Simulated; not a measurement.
# Two runs on SiO$_{2}$

System: SiO$_{2}$ (P4₃2₁2, 12 atoms in the cell).
Method of run 1: DFT, r2SCAN, plane-wave PAW, default files, scalar-relativistic, no spin polarisation.

The structure derives from an entry of the Crystallography Open Database. Text and figures count atoms from 1; the logs count them from 0 in places.

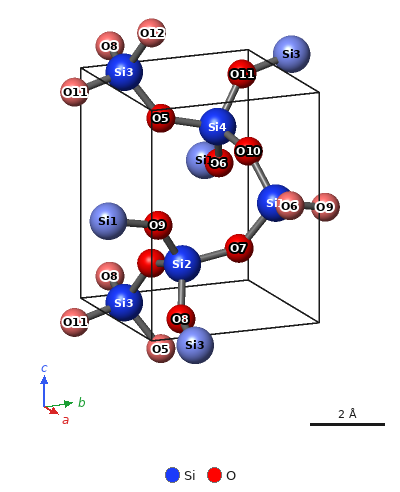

**Figure 1.** The input geometry (ball-and-stick view of the cell of the calculation, seen slightly off an axis; neighbours outside the cell are drawn fainter; atoms are numbered from 1 in the order of the input).

## The input, run 1
```yaml
crystal:
  lattice:
    - [4.9329, 0.0, 0.0]
    - [0.0, 4.9329, 0.0]
    - [0.0, 0.0, 6.4645]
  atoms:
    - { symbol: Si, position: [0.817705, 0.817705, 0.5] }
    - { symbol: Si, position: [0.682295, 0.317705, 0.25] }
    - { symbol: Si, position: [0.182295, 0.182295, 0.0] }
    - { symbol: Si, position: [0.317705, 0.682295, 0.75] }
    - { symbol: O, position: [0.26834, 0.36457, 0.80193] }
    - { symbol: O, position: [0.13543, 0.76834, 0.55193] }
    - { symbol: O, position: [0.73166, 0.63543, 0.30193] }
    - { symbol: O, position: [0.86457, 0.23166, 0.05193] }
    - { symbol: O, position: [0.76834, 0.13543, 0.44807] }
    - { symbol: O, position: [0.63543, 0.73166, 0.69807] }
    - { symbol: O, position: [0.23166, 0.86457, 0.94807] }
    - { symbol: O, position: [0.36457, 0.26834, 0.19807] }
kpoints:
  mp_grid: { grid: [6, 6, 4] }
scf:
  occupations: { method: fermi_dirac, width: 0.01 }
hamiltonian:
  xc: r2scan
  pseudopotentials: { kind: paw }
output:
  forces: true
  stress: true
  populations: true
  efg: { quadrupole_moments_barn: { O: -0.02558 }, contact_densities: true }
relax:
  f_tol: 0.02
  max_steps: 60
```

Command:
```bash
dft run input.yaml --threads 1 --pin off --max-ram 3072MiB --backend cpu --events-out ev --progress --plain --runs-dir out
```

Hardware: 1 thread of Arm Neoverse V2, 24 GiB of memory available, shared host.

## Output, shortened to warnings, some set-up lines, iterations and results (run 1)
```
Warning: output.stress: scf.convergence.dr2_threshold = 1e-7 eV (the SCF's general default) is looser than the 1.2e-9 eV advised for a printed stress (1e-10 eV for each atom of the cell: 12). What an SCF threshold leaves in a stress goes as its square root, and in the free energy as the threshold itself, and one threshold admits the most on a small cell: of the crystals measured, under no hybrid …
Basis set: ecut = 500 eV, 3975 PW (Γ), exchange–correlation on 144×144×192 points (64 copies of the dense FFT grid, shifted against one another)
Symmetry: 8 space group operations
k-points: 30 of 144 (time reversal used)
Initial density: superposition of atomic densities (neutral atoms: chi_scale 0, normalization atom), corrected by the library's trained network
[...]
SCF iter   1: F=—  HF=-7119.849948 eV  |F-HF|=—  |Δ(HF+E_count)|=         —  Δρ=7.38e-3  dr2=8.73e-2  dr2_τ=1.04e0  ethr=1.77e-3  ⟨swp⟩=6.9  Hψ=6407  notcnv=0  defer=17
SCF iter   2: F=—  HF=-7120.181673 eV  |F-HF|=—  |Δ(HF+E_count)|=   3.32e-1  Δρ=4.73e-3  dr2=2.32e-2  dr2_τ=2.03e-3  ethr=1.36e-4  ⟨swp⟩=3.4  Hψ=2940  notcnv=0  defer=161
SCF iter   3: F=—  HF=-7120.178744 eV  |F-HF|=—  |Δ(HF+E_count)|=   2.93e-3  Δρ=7.46e-4  dr2=8.82e-4  dr2_τ=2.17e-4  ethr=3.63e-5  ⟨swp⟩=2.0  Hψ=2078  notcnv=0  defer=161
SCF iter   4: F=—  HF=-7120.178687 eV  |F-HF|=—  |Δ(HF+E_count)|=   5.74e-5  Δρ=2.18e-4  dr2=3.68e-5  dr2_τ=3.71e-6  ethr=1.38e-6  ⟨swp⟩=2.1  Hψ=2285  notcnv=0  defer=161
SCF iter   5: F=—  HF=-7120.178696 eV  |F-HF|=—  |Δ(HF+E_count)|=   9.51e-6  Δρ=9.37e-5  dr2=1.30e-5  dr2_τ=5.34e-7  ethr=5.75e-8  ⟨swp⟩=2.0  Hψ=2122  notcnv=0  defer=161
[... 28 lines ...]
SCF 5 converged in 2 iterations: F = -7120.198574 eV  dr2 = 7.82e-8
relax step   5: F+E_penalty+E_count = -7120.19857382 eV  Δ(F+E_penalty+E_count) = -1.977e-8 eV  max|allowed force component| = 4.134e-3 eV/Å  Δτ_max = 0.0000 Å  (2 SCF iters, …
SCF iter   1: F=—  HF=-7120.198574 eV  |F-HF|=—  |Δ(HF+E_count)|=         —  Δρ=7.13e-6  dr2=7.82e-8  dr2_τ=3.08e-9  ethr=1.22e-10  ⟨swp⟩=1.0  Hψ=3840  notcnv=0
SCF iter   2: F=-7120.198574 eV  HF=-7120.198574 eV  |F-HF|=1.83e-8  |Δ(HF+E_count)|=   2.44e-8  Δρ=4.19e-6  dr2=3.22e-8  dr2_τ=1.04e-9  ethr=1.22e-10  ⟨swp⟩=3.1  Hψ=3363  …
SCF 6 converged in 2 iterations: F = -7120.198574 eV  dr2 = 3.22e-8
NSCF: frozen V_eff on 30 k-points
the band table was solved once a step of the walk had ended and its energy, with any forces and stress, was formed, with the checks that follow a solve (5805 applications of the Hamiltonian). They found nothing against the state; the energy, forces and stress were not computed again …
SCF converged after 2 iterations
Free energy (F): -7120.198574 eV
Harris-Foulkes:  -7120.198574 eV  (|F-HF|=1.83e-8)
Internal energy: -7120.198574 eV  (E = F + TS)
E sigma→0 (E₀):  -7120.198574 eV
Fermi energy:    4.986017 eV
--- Per-component energies (eV) ---
  E_band       = -349.947536
  E_kinetic    = 1621.561981
  E_local      = -4129.386405  (includes V_loc(G=0)·N_el)
  E_nonlocal   = 472.457588
  E_hartree    = 1498.516649
  E_xc         = -801.110037
  E_vxc        = -1060.522045  (∫ρ·V_xc dr)
  E_paw        = -3367.334327  (= ΣΔE_a)
  E_vpaw       = -317.857498  (= ΣTr[D̂ρ^β])
  E_aug_tail   = 0.008435  (compensation charges beyond the density's cutoff)
  E_vtau       = 66.759554  (kinetic-family band-sum trace: ∫τ·v_τ [+ j·A + Jᵃ·Aᵃ] dr)
  E_ewald      = -2414.351198
  E_core_change = -0.561259  (= ΣΔE_core)
  E_smearing   = -0.000000  (= −TS)
  E_closure    = -0.000000  (closes the sum)
  Σ components = -7120.198574   (vs F -7120.198574, Δ=0.00e0)
--- Forces (eV/Å), atoms counted from 1 ---
  atom   1  Si     0.00416886     0.00416886     0.00000000
  atom   2  Si    -0.00416886     0.00416886     0.00000000
  atom   3  Si    -0.00416886    -0.00416886     0.00000000
  atom   4  Si     0.00416886    -0.00416886     0.00000000
  atom   5  O      0.00209663     0.00249503     0.00217461
  atom   6  O     -0.00249503     0.00209663     0.00217461
  atom   7  O     -0.00209663    -0.00249503     0.00217461
  atom   8  O      0.00249503    -0.00209663     0.00217461
  atom   9  O      0.00209663    -0.00249503    -0.00217461
  atom  10  O     -0.00249503    -0.00209663    -0.00217461
  atom  11  O     -0.00209663     0.00249503    -0.00217461
  atom  12  O      0.00249503     0.00209663    -0.00217461
  max |Σ_I F_I| component: 1.91e-17 eV/Å
--- Stress (GPa, compression-positive) ---
        0.307220       0.000000       0.000000
        0.000000       0.307220       0.000000
        0.000000       0.000000       3.063269
  P = ⅓ Tr σ = 1.2259 GPa (12.259 kbar)
--- PAW observables at the nuclei: V_zz in 10²¹ V/m², potentials from the cell's mean, atoms counted from 1 ---
  atom   1  Si V_zz =    +0.629332   η = 0.0678   by run symmetry: allowed
            electrostatic potential = -1353.821461 V   contact ρ = 12780.009264 e/Å³
  atom   2  Si V_zz =    +0.629332   η = 0.0678   by run symmetry: allowed
[...]
```

For run 2 the input was changed thus:
```diff
-  xc: r2scan
+  xc: pbe
```

Predict how the results change.

The total energies belong to different methods, so their difference says nothing on which is more stable or more accurate. The gap on the mesh goes from 6.45 to 5.65 eV. The pressure goes from 1.23 to 2.72 GPa. The functional changes from r2SCAN to PBE. The SCF takes 18 iterations over all geometry steps against 27. The default cutoff goes from 500 to 420 eV with the change. On the same kind of shared host run 2 took about 0.38 times as long.

## Output, shortened to warnings, some set-up lines, iterations and results (run 2)
```
Warning: output.stress: scf.convergence.dr2_threshold = 1e-7 eV (the SCF's general default) is looser than the 1.2e-9 eV advised for a printed stress (1e-10 eV for each atom of the cell: 12). What an SCF threshold leaves in a stress goes as its square root, and in the free energy as the threshold itself, and one threshold admits the most on a small cell: of the crystals measured, under no hybrid …
Basis set: ecut = 420 eV, 3097 PW (Γ), exchange–correlation on 72×72×90 points (8 copies of the dense FFT grid, shifted against one another)
Symmetry: 8 space group operations
k-points: 30 of 144 (time reversal used)
Initial density: superposition of atomic densities (neutral atoms: chi_scale 0, normalization atom), corrected by the library's trained network
[...]
SCF iter   1: F=—  HF=-7096.104275 eV  |F-HF|=—  |Δ(HF+E_count)|=         —  Δρ=1.20e-3  dr2=6.19e-4  ethr=1.77e-3  ⟨swp⟩=6.8  Hψ=6323  notcnv=0  defer=18
SCF iter   2: F=—  HF=-7096.109718 eV  |F-HF|=—  |Δ(HF+E_count)|=   5.44e-3  Δρ=6.84e-4  dr2=2.75e-4  ethr=9.66e-7  ⟨swp⟩=3.0  Hψ=3344  notcnv=0  defer=169
SCF iter   3: F=—  HF=-7096.110479 eV  |F-HF|=—  |Δ(HF+E_count)|=   7.61e-4  Δρ=2.55e-4  dr2=4.59e-5  ethr=4.30e-7  ⟨swp⟩=2.0  Hψ=2062  notcnv=0  defer=169
SCF iter   4: F=—  HF=-7096.110592 eV  |F-HF|=—  |Δ(HF+E_count)|=   1.13e-4  Δρ=6.19e-5  dr2=3.55e-6  ethr=1.56e-8  ⟨swp⟩=3.0  Hψ=4886  notcnv=0
SCF iter   5: F=-7096.110595 eV  HF=-7096.110595 eV  |F-HF|=5.07e-7  |Δ(HF+E_count)|=   2.68e-6  Δρ=2.76e-5  dr2=8.35e-7  ethr=5.54e-9  ⟨swp⟩=2.0  Hψ=1871  notcnv=0  defer=169
[... 16 lines ...]
SCF iter   1: F=—  HF=-7096.121679 eV  |F-HF|=—  |Δ(HF+E_count)|=         —  Δρ=1.11e-5  dr2=1.93e-7  ethr=3.02e-10  ⟨swp⟩=1.0  Hψ=3360  notcnv=0  defer=158
SCF iter   2: F=—  HF=-7096.121332 eV  |F-HF|=—  |Δ(HF+E_count)|=   3.47e-4  Δρ=6.84e-6  dr2=8.86e-8  ethr=1.56e-10  ⟨swp⟩=3.0  Hψ=5126  notcnv=0
SCF iter   3: F=-7096.121332 eV  HF=-7096.121332 eV  |F-HF|=4.51e-9  |Δ(HF+E_count)|=   1.15e-7  Δρ=2.68e-6  dr2=6.25e-9  ethr=1.38e-10  ⟨swp⟩=1.9  Hψ=4014  notcnv=0
SCF 4 converged in 3 iterations: F = -7096.121332 eV  dr2 = 6.25e-9
relax step   4: F+E_penalty+E_count = -7096.12133206 eV  Δ(F+E_penalty+E_count) = -2.738e-8 eV  max|allowed force component| = 9.374e-3 eV/Å  Δτ_max = 0.0000 Å  (3 SCF iters, …
NSCF: frozen V_eff on 30 k-points
the band table was solved once a step of the walk had ended and its energy, with any forces and stress, was formed, with the checks that follow a solve (7436 applications of the Hamiltonian). They found nothing against the state; the energy, forces and stress were not computed again …
SCF converged after 3 iterations
Free energy (F): -7096.121332 eV
Harris-Foulkes:  -7096.121332 eV  (|F-HF|=4.51e-9)
Internal energy: -7096.121332 eV  (E = F + TS)
E sigma→0 (E₀):  -7096.121332 eV
Fermi energy:    5.065663 eV
--- Per-component energies (eV) ---
  E_band       = -297.704809
  E_kinetic    = 1608.027677
  E_local      = -4060.309774  (includes V_loc(G=0)·N_el)
  E_nonlocal   = 480.284745
  E_hartree    = 1464.087634
  E_xc         = -817.148908
  E_vxc        = -948.476982  (∫ρ·V_xc dr)
  E_paw        = -3324.123865  (= ΣΔE_a)
  E_vpaw       = -305.426406  (= ΣTr[D̂ρ^β])
  E_aug_tail   = 0.020731  (compensation charges beyond the density's cutoff)
  E_ewald      = -2446.959572
  E_smearing   = -0.000000  (= −TS)
  E_closure    = -0.000000  (closes the sum)
  Σ components = -7096.121332   (vs F -7096.121332, Δ=0.00e0)
--- Forces (eV/Å), atoms counted from 1 ---
  atom   1  Si    -0.00082799    -0.00082799     0.00000000
  atom   2  Si     0.00082799    -0.00082799     0.00000000
  atom   3  Si     0.00082799     0.00082799    -0.00000000
  atom   4  Si    -0.00082799     0.00082799    -0.00000000
  atom   5  O     -0.00471692     0.00937388     0.00093050
  atom   6  O     -0.00937388    -0.00471692     0.00093050
  atom   7  O      0.00471692    -0.00937388     0.00093050
  atom   8  O      0.00937388     0.00471692     0.00093050
  atom   9  O     -0.00471692    -0.00937388    -0.00093050
  atom  10  O     -0.00937388     0.00471692    -0.00093050
  atom  11  O      0.00471692     0.00937388    -0.00093050
  atom  12  O      0.00937388    -0.00471692    -0.00093050
  max |Σ_I F_I| component: 8.67e-18 eV/Å
--- Stress (GPa, compression-positive) ---
        1.915787       0.000000       0.000000
        0.000000       1.915787       0.000000
        0.000000       0.000000       4.331985
  P = ⅓ Tr σ = 2.7212 GPa (27.212 kbar)
--- PAW observables at the nuclei: V_zz in 10²¹ V/m², potentials from the cell's mean, atoms counted from 1 ---
  atom   1  Si V_zz =    +0.602406   η = 0.0591   by run symmetry: allowed
            electrostatic potential = -1354.476322 V   contact ρ = 12801.639612 e/Å³
  atom   2  Si V_zz =    +0.602406   η = 0.0591   by run symmetry: allowed
            electrostatic potential = -1354.476322 V   contact ρ = 12801.639612 e/Å³
  atom   3  Si V_zz =    +0.602406   η = 0.0591   by run symmetry: allowed
[...]
```

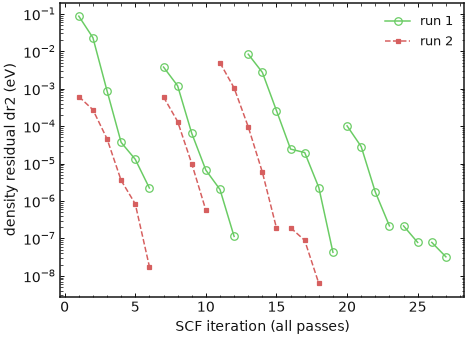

**Figure 2.** Convergence of the two runs: density residual dr2 against the SCF iteration. A break in a curve parts two SCF passes. Run 1 takes 27 iterations in all, and run 2 takes 18.

## The two runs side by side

| quantity | run 1 | run 2 |
| --- | --- | --- |
| outcome | converged | converged |
| free energy per atom (eV) | −593.3499 | −591.3434 |
| gap on the mesh (eV) | 6.45 | 5.65 |
| pressure (GPa) | 1.23 | 2.72 |
| largest force (eV/Å) | 0.006 | 0.011 |
| SCF iterations | 27 | 18 |
| irreducible k-points | 30 | 30 |
| wall time (shared host) | 2.8 min | 64 s |

For both runs: Warnings: the SCF threshold is looser than advised for the printed stress.
